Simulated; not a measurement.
# AsO+ (singlet): PBE, BLYP, r2SCAN, B97M-V, PBE0, B3LYP, wB97M-V, B2PLYP over vertical gaps between states, def2-QZVPP

How well do these functionals follow the top wave-function level for AsO+ (singlet) over vertical gaps between states?

Computed with an electronic-structure code, Gaussian basis. Level: def2-QZVPP, all electrons in the functionals, frozen cores in the correlation of double hybrids and RPA.

Plan: PBE, BLYP, r2SCAN, B97M-V, PBE0, B3LYP, wB97M-V, B2PLYP, at charge 1, singlet; charge 1, triplet.

4 further runs of the same task are left out: 4 set aside as unsound or not needed.

**1. The geometry**

The geometry is a PBE0/def2-TZVP stationary point (not a proven minimum). No spin-orbit coupling is included. The filled d shell of As may be among the frozen orbitals whatever the setting's name suggests; the logs give the count.

2 atoms, charge 1, spin multiplicity 1.

Atoms are counted from 1 here; the program's logs count them from 0.

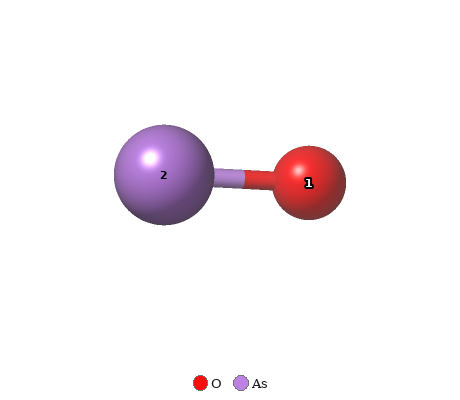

The geometry (oxygen red, arsenic purple); atoms are numbered from 1 in the order of the file.

Coordinates:

```xyz
2

O     0.0000    0.0000    0.0000
As    0.0000    0.0000    1.5573
```

No dispersion term is added; B97M-V, wB97M-V hold VV10 nonlocal correlation. B3LYP takes the VWN-RPA correlation.

The geometry shown and the zero of energy belong to the point charge 1, singlet. The yardstick, RCCSD(T), and other wave-function levels (R restricted, U unrestricted, valence and pair active spaces) come from earlier runs.

**2. PBE, charge 1, singlet**

Contents of in.yaml:

```yaml
crystal:
  periodic: [false, false, false]
  atoms:
    - {symbol: O, position_ang: [0.000000, 0.000000, 0.000000]}
    - {symbol: As, position_ang: [0.000000, 0.000000, 1.557300]}
basis:
  gaussian: {orbitals: "def2-QZVPP.json"}
total_charge: 1
magnetization: {spin_polarized: true, initial_magnetization: 0}
hamiltonian: {xc: {name: PBE}}
output: {orbitals: {seedname: orbitals}}
```

The run is started by

```
dft run in.yaml --threads 1 --pin off --events-out ev --progress --plain --max-ram 2393MiB
```

Log:

```text
Functional definition: PBE
  name "PBE"
  cite "Perdew, Burke & Ernzerhof, Phys. Rev. Lett. 77, 3865 (1996) doi:10.1103/PhysRevLett.77.3865"
  parent pbe
  parameter kappa = 0.804
  parameter beta = 0.06672455060314922
  exchange = pbe_x(kappa = kappa, mu = beta*pi^2/3)
  correlation = pbe_c(beta = beta)
665 factors; their error is unknown
mean field evaluation 1: about -62836.9757 eV, gradient 9.7e1 eV
mean field evaluation 2: about -62607.3407 eV, gradient 1.8e2 eV
mean field evaluation 4: about -62869.8278 eV, gradient 1.4e1 eV
mean field evaluation 8: about -62870.1329 eV, gradient 4.9e-1 eV
mean field evaluation 16: about -62870.1261 eV, gradient 2.1e-4 eV
mean field -62870.12611997 eV, -2310.4345200070 hartree, gradient 3.5e-5 eV, S^2 0.000000; 0 other end points of the search recorded, 0 dependent functions left out
reference -62870.12614827 eV, -2310.4345210469 hartree; 20, 20 occupied and 126, 126 virtual orbitals, 665 factors
Total energy: -62870.12614827 eV, -2310.4345210469 hartree
```

Run time: 3 s. Hardware: 1 thread of Arm Neoverse V2, shared host.

From the report: ⟨S²⟩ of the determinant 0.000 (pure singlet: 0.00).

**3. PBE, charge 1, triplet**

in.yaml, as its differences from that of step 2:

```diff
@@ -8,3 +8,3 @@
 total_charge: 1
-magnetization: {spin_polarized: true, initial_magnetization: 0}
+magnetization: {spin_polarized: true, initial_magnetization: 2}
 hamiltonian: {xc: {name: PBE}}
```

Launched as before.

Log, cut to the lines that bear on the results:

```text
Functional definition: PBE
  name "PBE"
  cite "Perdew, Burke & Ernzerhof, Phys. Rev. Lett. 77, 3865 (1996) doi:10.1103/PhysRevLett.77.3865"
  parent pbe
[...]
665 factors; their error is unknown
[...]
mean field -62865.63769080 eV, -2310.2695732772 hartree, gradient 2.4e-6 eV, S^2 2.003496; 16 other end points of the search recorded, 0 dependent functions left out
reference -62865.63772339 eV, -2310.2695744748 hartree; 21, 19 occupied and 125, 127 virtual orbitals, 665 factors
Total energy: -62865.63772339 eV, -2310.2695744748 hartree
```

Run time: 37 s. Hardware: 1 thread of Arm Neoverse V2, shared host; peak memory 0.27 GiB.

From the report: ⟨S²⟩ of the determinant 2.003 (pure triplet: 2.00).

From charge 1, singlet: +4.488 eV.

**4. BLYP, charge 1, singlet**

in.yaml, as its differences from that of step 3:

```diff
@@ -8,4 +8,3 @@
 total_charge: 1
-magnetization: {spin_polarized: true, initial_magnetization: 2}
-hamiltonian: {xc: {name: PBE}}
-output: {orbitals: {seedname: orbitals}}
+magnetization: {spin_polarized: true, initial_magnetization: 0}
+hamiltonian: {xc: {name: BLYP}}
```

Launched as before.

Log:

```text
Functional definition: BLYP
  name "BLYP"
  cite "Becke, Phys. Rev. A 38, 3098 (1988) doi:10.1103/PhysRevA.38.3098"
  cite "Lee, Yang & Parr, Phys. Rev. B 37, 785 (1988) doi:10.1103/PhysRevB.37.785"
  parameter beta = 0.0042
  parameter a = 0.04918
  parameter b = 0.132
  parameter c = 0.2533
  parameter d = 0.349
  exchange = b88_x(beta = beta)
  correlation = lyp_c(a = a, b = b, c = c, d = d)
665 factors; their error is unknown
mean field evaluation 1: about -62848.1163 eV, gradient 1.0e2 eV
mean field evaluation 2: about -62606.4606 eV, gradient 1.9e2 eV
mean field evaluation 4: about -62882.5106 eV, gradient 1.4e1 eV
mean field evaluation 8: about -62882.8359 eV, gradient 5.0e-1 eV
mean field evaluation 16: about -62882.8296 eV, gradient 2.7e-5 eV
mean field -62882.82961342 eV, -2310.9013647803 hartree, gradient 2.8e-5 eV, S^2 0.000000; 0 other end points of the search recorded, 0 dependent functions left out
reference -62882.82984250 eV, -2310.9013731988 hartree; 20, 20 occupied and 126, 126 virtual orbitals, 665 factors
Total energy: -62882.82984250 eV, -2310.9013731988 hartree
```

Wall time 3.5 s (1 thread of Arm Neoverse V2, shared host).

From the report: ⟨S²⟩ of the determinant 0.000 (pure singlet: 0.00).

**5. BLYP, charge 1, triplet**

in.yaml, as its differences from that of step 4:

```diff
@@ -8,3 +8,3 @@
 total_charge: 1
-magnetization: {spin_polarized: true, initial_magnetization: 0}
+magnetization: {spin_polarized: true, initial_magnetization: 2}
 hamiltonian: {xc: {name: BLYP}}
```

The command is unchanged.

Log, cut to the lines that bear on the results:

```text
Functional definition: BLYP
  name "BLYP"
  cite "Becke, Phys. Rev. A 38, 3098 (1988) doi:10.1103/PhysRevA.38.3098"
  cite "Lee, Yang & Parr, Phys. Rev. B 37, 785 (1988) doi:10.1103/PhysRevB.37.785"
[...]
665 factors; their error is unknown
[...]
mean field -62878.30542565 eV, -2310.7351039466 hartree, gradient 7.1e-6 eV, S^2 2.003323; 14 other end points of the search recorded, 0 dependent functions left out
reference -62878.30565782 eV, -2310.7351124784 hartree; 21, 19 occupied and 125, 127 virtual orbitals, 665 factors
Total energy: -62878.30565782 eV, -2310.7351124784 hartree
```

Wall time 31 s (1 thread of Arm Neoverse V2, shared host); peak memory 0.27 GiB.

From the report: ⟨S²⟩ of the determinant 2.003 (pure triplet: 2.00).

From charge 1, singlet: +4.524 eV.

**6. r2SCAN, charge 1, singlet**

in.yaml, as its differences from that of step 5:

```diff
@@ -8,3 +8,3 @@
 total_charge: 1
-magnetization: {spin_polarized: true, initial_magnetization: 2}
-hamiltonian: {xc: {name: BLYP}}
+magnetization: {spin_polarized: true, initial_magnetization: 0}
+hamiltonian: {xc: {name: r2SCAN}}
```

Same command.

Log:

```text
Functional definition: r2SCAN
  name "r2SCAN"
  cite "Furness, Kaplan, Ning, Perdew & Sun, J. Phys. Chem. Lett. 11, 8208 (2020) doi:10.1021/acs.jpclett.0c02405"
  cite "Furness, Kaplan, Ning, Perdew & Sun, J. Phys. Chem. Lett. 11, 9248 (2020) doi:10.1021/acs.jpclett.0c03077"
  parent r2scan
  parameter k0 = 0.174
  parameter k1 = 0.065
  parameter a1 = 4.9479
  exchange = r2scan_x(k0 = k0, k1 = k1, a1 = a1)
  correlation = r2scan_c
665 factors; their error is unknown
mean field evaluation 1: about -62850.2999 eV, gradient 9.0e1 eV
mean field evaluation 2: about -62658.4199 eV, gradient 1.7e2 eV
mean field evaluation 4: about -62879.2441 eV, gradient 1.4e1 eV
mean field evaluation 8: about -62879.6440 eV, gradient 2.8e-1 eV
mean field evaluation 16: about -62879.6370 eV, gradient 2.8e-5 eV
mean field -62879.63704110 eV, -2310.7840399118 hartree, gradient 2.8e-5 eV, S^2 0.000000; 0 other end points of the search recorded, 0 dependent functions left out
reference -62879.63705074 eV, -2310.7840402660 hartree; 20, 20 occupied and 126, 126 virtual orbitals, 665 factors
Total energy: -62879.63705074 eV, -2310.7840402660 hartree
```

Wall time 7 s (1 thread of Arm Neoverse V2, shared host).

From the report: ⟨S²⟩ of the determinant 0.000 (pure singlet: 0.00).

**7. r2SCAN, charge 1, triplet**

in.yaml, as its differences from that of step 6:

```diff
@@ -8,3 +8,3 @@
 total_charge: 1
-magnetization: {spin_polarized: true, initial_magnetization: 0}
+magnetization: {spin_polarized: true, initial_magnetization: 2}
 hamiltonian: {xc: {name: r2SCAN}}
```

Launched as before.

Log, cut to the lines that bear on the results:

```text
Functional definition: r2SCAN
  name "r2SCAN"
  cite "Furness, Kaplan, Ning, Perdew & Sun, J. Phys. Chem. Lett. 11, 8208 (2020) doi:10.1021/acs.jpclett.0c02405"
  cite "Furness, Kaplan, Ning, Perdew & Sun, J. Phys. Chem. Lett. 11, 9248 (2020) doi:10.1021/acs.jpclett.0c03077"
  parent r2scan
[...]
665 factors; their error is unknown
[...]
mean field -62875.54936530 eV, -2310.6338205966 hartree, gradient 7.0e-6 eV, S^2 2.011830; 10 other end points of the search recorded, 0 dependent functions left out
reference -62875.54937703 eV, -2310.6338210276 hartree; 21, 19 occupied and 125, 127 virtual orbitals, 665 factors
Total energy: -62875.54937703 eV, -2310.6338210276 hartree
```

It took 45 s on 1 thread of Arm Neoverse V2, shared host; peak memory 0.3 GiB.

From the report: ⟨S²⟩ of the determinant 2.012 (pure triplet: 2.00).

From charge 1, singlet: +4.088 eV.

**8. B97M-V, charge 1, singlet**

in.yaml, as its differences from that of step 7:

```diff
@@ -8,3 +8,3 @@
 total_charge: 1
-magnetization: {spin_polarized: true, initial_magnetization: 2}
-hamiltonian: {xc: {name: r2SCAN}}
+magnetization: {spin_polarized: true, initial_magnetization: 0}
+hamiltonian: {xc: {name: B97M-V}}
```

The command is unchanged.

Log, cut to the lines that bear on the results:

```text
Functional definition: B97M-V
  name "B97M-V"
  cite "Mardirossian & Head-Gordon, J. Chem. Phys. 142, 074111 (2015) doi:10.1063/1.4907719"
  cite "Becke, J. Chem. Phys. 107, 8554 (1997) doi:10.1063/1.475007"
  cite "Vydrov & Van Voorhis, J. Chem. Phys. 133, 244103 (2010) doi:10.1063/1.3521275"
  # Of w^i u^j: cxij and so on, Table III.
[...]
  gx(w, u) = cx00 + cx01*u + cx02*u^2 + (cx10 + cx11*u)*w
  gss(w, u) = css00 + css02*u^2 + css10*w + (css32*w^3 + css42*w^4)*u^2
  gos(w, u) = cos00 + cos01*u + cos03*u^3 + cos10*w + cos32*w^3*u^2
[...]
      + integral(e_c_pw_mod_opposite_spin*gos(b97_w_opposite, b97_u_opposite)) + vv10(b, c)
665 factors; their error is unknown
[...]
mean field -62869.00532924 eV, -2310.3933317072 hartree, gradient 7.4e-6 eV, S^2 0.000000; 0 other end points of the search recorded, 0 dependent functions left out
reference -62869.00537104 eV, -2310.3933332432 hartree; 20, 20 occupied and 126, 126 virtual orbitals, 665 factors
Total energy: -62869.00537104 eV, -2310.3933332432 hartree
```

Run time: 9.5 s. Hardware: 1 thread of Arm Neoverse V2, shared host.

From the report: ⟨S²⟩ of the determinant 0.000 (pure singlet: 0.00).

**9. B97M-V, charge 1, triplet**

in.yaml, as its differences from that of step 8:

```diff
@@ -8,3 +8,3 @@
 total_charge: 1
-magnetization: {spin_polarized: true, initial_magnetization: 0}
+magnetization: {spin_polarized: true, initial_magnetization: 2}
 hamiltonian: {xc: {name: B97M-V}}
```

Same command.

Log, cut to the lines that bear on the results:

```text
Functional definition: B97M-V
  name "B97M-V"
  cite "Mardirossian & Head-Gordon, J. Chem. Phys. 142, 074111 (2015) doi:10.1063/1.4907719"
  cite "Becke, J. Chem. Phys. 107, 8554 (1997) doi:10.1063/1.475007"
  cite "Vydrov & Van Voorhis, J. Chem. Phys. 133, 244103 (2010) doi:10.1063/1.3521275"
  # Of w^i u^j: cxij and so on, Table III.
[...]
  gx(w, u) = cx00 + cx01*u + cx02*u^2 + (cx10 + cx11*u)*w
  gss(w, u) = css00 + css02*u^2 + css10*w + (css32*w^3 + css42*w^4)*u^2
  gos(w, u) = cos00 + cos01*u + cos03*u^3 + cos10*w + cos32*w^3*u^2
[...]
      + integral(e_c_pw_mod_opposite_spin*gos(b97_w_opposite, b97_u_opposite)) + vv10(b, c)
665 factors; their error is unknown
[...]
mean field -62864.90894942 eV, -2310.2427925254 hartree, gradient 5.2e-6 eV, S^2 2.009012; 10 other end points of the search recorded, 0 dependent functions left out
reference -62864.90899614 eV, -2310.2427942422 hartree; 21, 19 occupied and 125, 127 virtual orbitals, 665 factors
Total energy: -62864.90899614 eV, -2310.2427942422 hartree
```

Run time: 67 s. Hardware: 1 thread of Arm Neoverse V2, shared host; peak memory 0.34 GiB.

From the report: ⟨S²⟩ of the determinant 2.009 (pure triplet: 2.00).

From charge 1, singlet: +4.096 eV.

**10. PBE0, charge 1, singlet**

in.yaml, as its differences from that of step 9:

```diff
@@ -8,3 +8,4 @@
 total_charge: 1
-magnetization: {spin_polarized: true, initial_magnetization: 2}
-hamiltonian: {xc: {name: B97M-V}}
+magnetization: {spin_polarized: true, initial_magnetization: 0}
+hamiltonian: {xc: {name: PBE0}}
+output: {orbitals: {seedname: orbitals}}
```

The command is unchanged.

Log:

```text
Functional definition: PBE0
  name "PBE0"
  cite "Adamo & Barone, J. Chem. Phys. 110, 6158 (1999) doi:10.1063/1.478522"
  cite "Perdew, Burke & Ernzerhof, Phys. Rev. Lett. 77, 3865 (1996) doi:10.1103/PhysRevLett.77.3865"
  parent pbe
  parameter a = 0.25
  parameter kappa = 0.804
  parameter beta = 0.06672455060314922
  exchange = (1 - a)*pbe_x(kappa = kappa, mu = beta*pi^2/3) + a*exact_x
  correlation = pbe_c(beta = beta)
734 factors; their error is unknown
mean field evaluation 1: about -62844.7272 eV, gradient 8.6e1 eV
mean field evaluation 2: about -62670.0867 eV, gradient 1.6e2 eV
mean field evaluation 4: about -62870.6814 eV, gradient 1.3e1 eV
mean field evaluation 8: about -62871.1064 eV, gradient 2.3e-1 eV
mean field evaluation 16: about -62871.2450 eV, gradient 4.9e-5 eV
mean field -62871.24496839 eV, -2310.4756369279 hartree, gradient 4.9e-5 eV, S^2 0.000000; 0 other end points of the search recorded, 0 dependent functions left out
reference -62871.24498927 eV, -2310.4756376954 hartree; 20, 20 occupied and 126, 126 virtual orbitals, 734 factors
Total energy: -62871.24498927 eV, -2310.4756376954 hartree
```

Wall time 4.3 s (1 thread of Arm Neoverse V2, shared host); peak memory 0.27 GiB.

From the report: ⟨S²⟩ of the determinant 0.000 (pure singlet: 0.00).

(Continued in part 2 of 2.)
